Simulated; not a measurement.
# Neighbours in CuCl, shell by shell

CuCl, cubic, space group F4̄3m (No. 216), with a = 5.208 Å. This is the relaxed structure, by LDA.

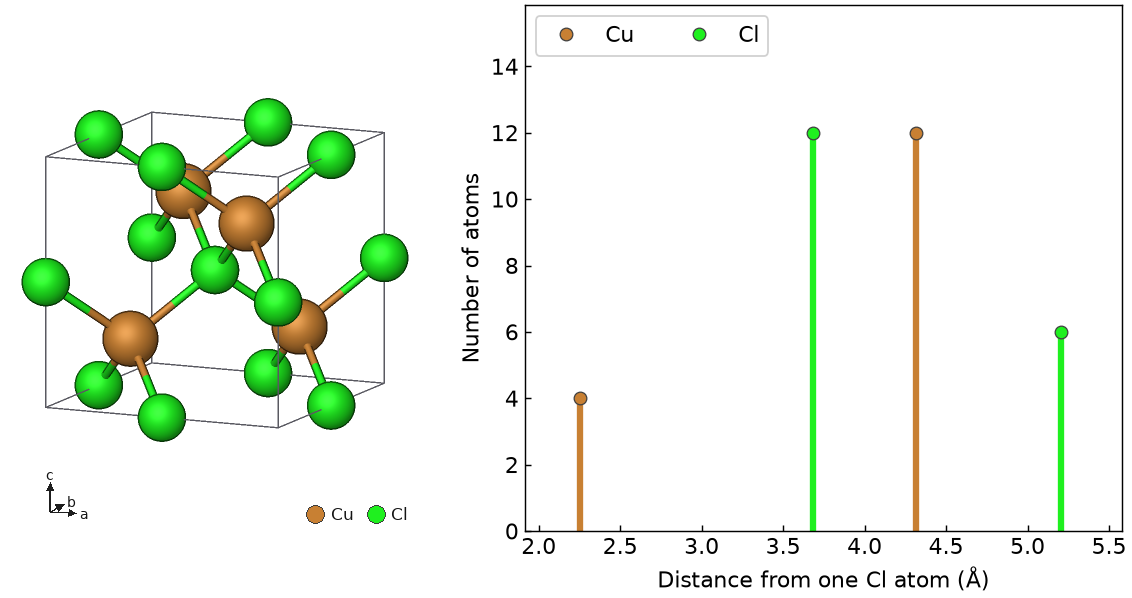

Counting outward from one Cl, the atoms come in shells: 4 Cu at 2.26 Å, 12 Cl at 3.68 Å, 12 Cu at 4.32 Å and 6 Cl at 5.21 Å. A pair distribution function has its peaks at these distances, each broadened by the atoms' motion. The nearest other Cl atoms lie 3.68 Å away, 1.63 times as far as the first shell.

```
distance (Å)  element  atoms
       2.255       Cu      4
       3.682       Cl     12
       4.318       Cu     12
       5.208       Cl      6
```

The run (cell relaxation, LDA, CuCl, 2 atoms, k-mesh 9×9×9, cutoff 420 eV) took 14 s on 2 threads of Arm Neoverse V2, shared host.
